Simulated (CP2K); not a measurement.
# CH3N (methanimine) at HF/3-21G

What is the vertical ionisation energy of CH3N (methanimine) at HF/3-21G? 

The results are computed with CP2K 2026.2.

3 further runs of the same task are left out: 3 that didn't finish.

**What was measured.**

NIST CCCBDB quotes, for the gas: dipole moment 2 D.

The runs below are set against these values where they give the same quantity.

## 1. The system as given

The species is CH3N (5 atoms), meant as a singlet with charge 0. SMILES: `C=N`. The shape is that of a PBE0-D4/def2-TZVP optimisation.

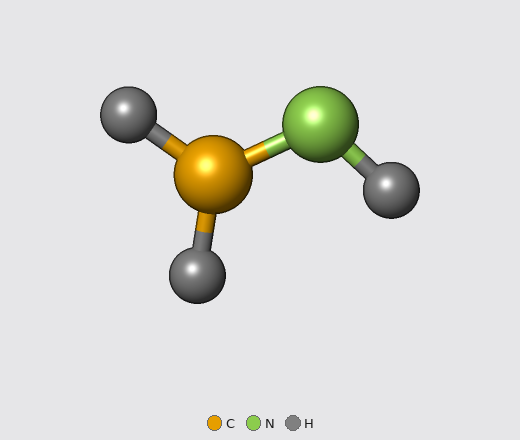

The structure, seen from a chosen angle (carbon amber, nitrogen green, hydrogen grey).

## 2. The energy at HF/3-21G

Input file qs.inp:

```
&force_eval
   method QUICKSTEP
   &dft
      basis_set_file_name ./3_21g.basis
      potential_file_name POTENTIAL
      &qs
         method GAPW
         eps_default 1.0E-10
      &end qs
      &mgrid
         cutoff 280
         rel_cutoff 50
         ngrids 4
      &end mgrid
      &poisson
         periodic NONE
         poisson_solver MULTIPOLE
      &end poisson
      &scf
         scf_guess ATOMIC
         eps_scf 1.0E-07
         max_scf 100
         added_mos 10
         &diagonalization
            algorithm STANDARD
         &end diagonalization
         &mixing
            method DIRECT_P_MIXING
            alpha 0.4
         &end mixing
      &end scf
      &xc
         &xc_functional NONE
         &end xc_functional
         &hf
            fraction 1
            &screening
               eps_schwarz 1.0E-10
            &end screening
            &memory
               max_memory 1050
            &end memory
         &end hf
      &end xc
      &print
         &moments
            periodic F
            reference COM
            max_moment 1
         &end moments
         &mo ON
            energies T
            occupation_numbers T
            ndigits 6
            &each
               qs_scf 0
            &end each
            add_last NUMERIC
         &end mo
         &lowdin ON
         &end lowdin
         &hirshfeld OFF
         &end hirshfeld
      &end print
   &end dft
   &subsys
      &cell
         abc 8.7 9.8 7.6
         periodic NONE
      &end cell
      &coord
         C      4.546300     4.447050     3.779600
         N      5.206700     5.487850     3.515700
         H      3.493300     4.432950     4.084300
         H      5.041000     3.476650     3.705400
         H      4.630200     6.323350     3.623000
      &end coord
      &kind C
         basis_set 3-21G
         potential ALL
         lebedev_grid 194
         radial_grid 100
      &end kind
      &kind N
         basis_set 3-21G
         potential ALL
         lebedev_grid 194
         radial_grid 100
      &end kind
      &kind H
         basis_set 3-21G
         potential ALL
         lebedev_grid 194
         radial_grid 100
      &end kind
   &end subsys
&end force_eval

&global
   project qs
   run_type ENERGY
   print_level MEDIUM
&end global
```

Command:

```bash
OMP_NUM_THREADS=1 cp2k.psmp -i qs.inp -o qs.out
```

The program printed (excerpt; [...] marks lines left out):

```text
CP2K| version string:                                       CP2K version 2026.2
[...]
 GLOBAL| Method name                                                        CP2K
[...]
 GLOBAL| Run type                                                         ENERGY
[...]
 DFT| Spin restricted Kohn-Sham (RKS) calculation                            RKS
 DFT| Multiplicity                                                             1
[...]
 DFT| Charge                                                                   0
[...]
 QS| Method:                                                                GAPW
[...]
 QS| Density cutoff [a.u.]:                                                140.0
[...]
 QS| Relative density cutoff [a.u.]:                                        25.0
[...]
                             - Atoms:                                          5
[...]
                             - Spherical basis functions:                     24
[...]
 Number of electrons:                                                         16
[...]
     1 P_Mix/Diag. 0.40E+00    0.4     0.67963757       -93.9629014902 -9.40E+01
[...]
    17 DIIS/Diag.  0.80E-07    0.1     0.00000002       -93.4941021756 -1.71E-13
  *** SCF run converged in    17 steps ***
[...]
  Overlap energy of the core charge distribution:               0.00000431092490
  Self energy of the core charge distribution:                -81.14374523884399
  Core Hamiltonian energy:                                    -12.92444546943790
  Hartree energy:                                              29.84389749331498
  Exchange-correlation energy:                                  0.00000000000000
  Hartree-Fock Exchange energy:                               -12.75651743982907
[...]
                     Mulliken Population Analysis
 #  Atom  Element  Kind  Atomic population                           Net charge
       1     C        1          6.113478                             -0.113478
       2     N        2          7.571560                             -0.571560
       3     H        3          0.816768                              0.183232
       4     H        3          0.784969                              0.215031
       5     H        3          0.713224                              0.286776
 # Total charge                             16.000000                  0.000000
[...]
  Dipole moment [Debye]
    X= -0.2172015E+01 Y= -0.3362133E+00 Z=  0.6522064E+00  Total=      2.2926100
 ENERGY| Total FORCE_EVAL ( QS ) energy [hartree]            -93.494102175575748
[...]
```

It took 3.6 s on 1 thread of Arm Neoverse V1, shared host; peak memory 0.38 GiB.

## 3. The doublet cation, same level

Input file qs.inp:

```
&GLOBAL
 PROJECT qs
 RUN_TYPE ENERGY
 PRINT_LEVEL MEDIUM
&END GLOBAL
&FORCE_EVAL
 METHOD Quickstep
 &DFT
  BASIS_SET_FILE_NAME ./3_21g.basis
  POTENTIAL_FILE_NAME POTENTIAL
  CHARGE 1
  MULTIPLICITY 2
  UKS T
  # Quickstep
  &QS
   METHOD GAPW
   EPS_DEFAULT 1.0E-10
  &END QS
  &MGRID
   CUTOFF 280
   REL_CUTOFF 50
   NGRIDS 4
  &END MGRID
  &POISSON
   PERIODIC NONE
   POISSON_SOLVER MULTIPOLE
  &END POISSON
  # self-consistent field
  &SCF
   SCF_GUESS ATOMIC
   EPS_SCF 1.0E-06
   MAX_SCF 50
   &OT
    MINIMIZER DIIS
    PRECONDITIONER FULL_ALL
   &END OT
   &OUTER_SCF
    EPS_SCF 1.0E-06
    MAX_SCF 8
   &END OUTER_SCF
  &END SCF
  # functional
  &XC
   &XC_FUNCTIONAL NONE
   &END XC_FUNCTIONAL
   &HF
    FRACTION 1
    &SCREENING
     EPS_SCHWARZ 1.0E-10
    &END SCREENING
    &MEMORY
     MAX_MEMORY 1050
    &END MEMORY
   &END HF
  &END XC
  # extra output
  &PRINT
   &MOMENTS
    PERIODIC F
    REFERENCE COM
    MAX_MOMENT 1
   &END MOMENTS
   &MO_CUBES
    NLUMO 3
    NHOMO -1
    WRITE_CUBE F
   &END MO_CUBES
   &LOWDIN ON
   &END LOWDIN
   &HIRSHFELD OFF
   &END HIRSHFELD
  &END PRINT
 &END DFT
 &SUBSYS
  # box in angstrom
  &CELL
   ABC 8.7 9.8 7.6
   PERIODIC NONE
  &END CELL
  &COORD
   C     -0.037200    -0.386500     0.038000
   N      0.623200     0.654300    -0.225900
   H     -1.090200    -0.400600     0.342700
   H      0.457500    -1.356900    -0.036200
   H      0.046700     1.489800    -0.118600
  &END COORD
  &TOPOLOGY
   &CENTER_COORDINATES
   &END CENTER_COORDINATES
  &END TOPOLOGY
  &KIND C
   BASIS_SET 3-21G
   POTENTIAL ALL
   LEBEDEV_GRID 194
   RADIAL_GRID 100
  &END KIND
  &KIND N
   BASIS_SET 3-21G
   POTENTIAL ALL
   LEBEDEV_GRID 194
   RADIAL_GRID 100
  &END KIND
  &KIND H
   BASIS_SET 3-21G
   POTENTIAL ALL
   LEBEDEV_GRID 194
   RADIAL_GRID 100
  &END KIND
 &END SUBSYS
&END FORCE_EVAL
```

Command:

```bash
OMP_NUM_THREADS=1 cp2k.psmp qs.inp > qs.out
```

The program printed (excerpt; [...] marks lines left out):

```text
CP2K| version string:                                       CP2K version 2026.2
[...]
 GLOBAL| Method name                                                        CP2K
[...]
 GLOBAL| Run type                                                         ENERGY
[...]
 DFT| Spin unrestricted (spin-polarized) Kohn-Sham calculation               UKS
 DFT| Multiplicity                                                             2
[...]
 DFT| Charge                                                                   1
[...]
 QS| Method:                                                                GAPW
[...]
 QS| Density cutoff [a.u.]:                                                140.0
[...]
 QS| Relative density cutoff [a.u.]:                                        25.0
[...]
                             - Atoms:                                          5
[...]
                             - Spherical basis functions:                     24
[...]
 Number of electrons:                                                          8
[...]
     1 OT DIIS     0.15E+00    0.4     0.25257403       -88.5985963022 -8.86E+01
[...]
    15 OT DIIS     0.15E+00    0.2     0.00000085       -93.1664988528 -2.91E-10
  *** SCF run converged in    15 steps ***
[...]
  Overlap energy of the core charge distribution:               0.00000431092490
  Self energy of the core charge distribution:                -81.14374523884399
  Core Hamiltonian energy:                                    -13.26850279512122
  Hartree energy:                                              30.16797225039422
  Exchange-correlation energy:                                  0.00000000000000
  Hartree-Fock Exchange energy:                               -12.46766756969004
[...]
                     Mulliken Population Analysis
 #  Atom  Element  Kind  Atomic population (alpha,beta) Net charge  Spin moment
       1     C        1         2.694957     3.320799    -0.015756    -0.625841
       2     N        2         4.340296     2.915960    -0.256256     1.424336
       3     H        3         0.365603     0.234957     0.399440     0.130646
       4     H        3         0.346557     0.261627     0.391815     0.084930
       5     H        3         0.252586     0.266657     0.480758    -0.014071
 # Total charge and spin        8.000000     7.000000     1.000000     1.000000
[...]
 HOMO - LUMO gap [eV] :   14.315641
 ENERGY| Total FORCE_EVAL ( QS ) energy [hartree]            -93.166498852802178
[...]
```

Run time: 18 s. Hardware: 1 thread of Arm Neoverse V1, shared host; peak memory 0.4 GiB.

## 4. Results

At HF/3-21G:

| quantity | value |
| --- | --- |
| singlet CH3N: total energy | -93.49410 Eh |
| singlet CH3N: dipole moment | 2.29 D |
| singlet CH3N: HOMO energy | -11.22 eV |
| singlet CH3N: LUMO energy | 4.78 eV |
| singlet CH3N: HOMO–LUMO gap | 16.00 eV |
| doublet cation: total energy | -93.16650 Eh |
| doublet cation: HOMO energy (highest over α and β) | -21.18 eV |
| doublet cation: LUMO energy (lowest over α and β) | -6.87 eV |
| doublet cation: ⟨S²⟩ | 0.914 |
| vertical ionisation energy (to the doublet cation) | 8.915 eV |

In words: The vertical ionisation energy comes to 8.91 eV (206 kcal/mol). −ε(HOMO) before ionisation, 11.22 eV, is 2.31 eV above this ionisation energy. At HF/3-21G: The measured dipole moment is 2.00 D (NIST CCCBDB); the computed value is 0.29 D (15 %) too high. ⟨S²⟩ (doublet cation) is 0.91 where a pure doublet has 0.75: the reference is spin-contaminated.
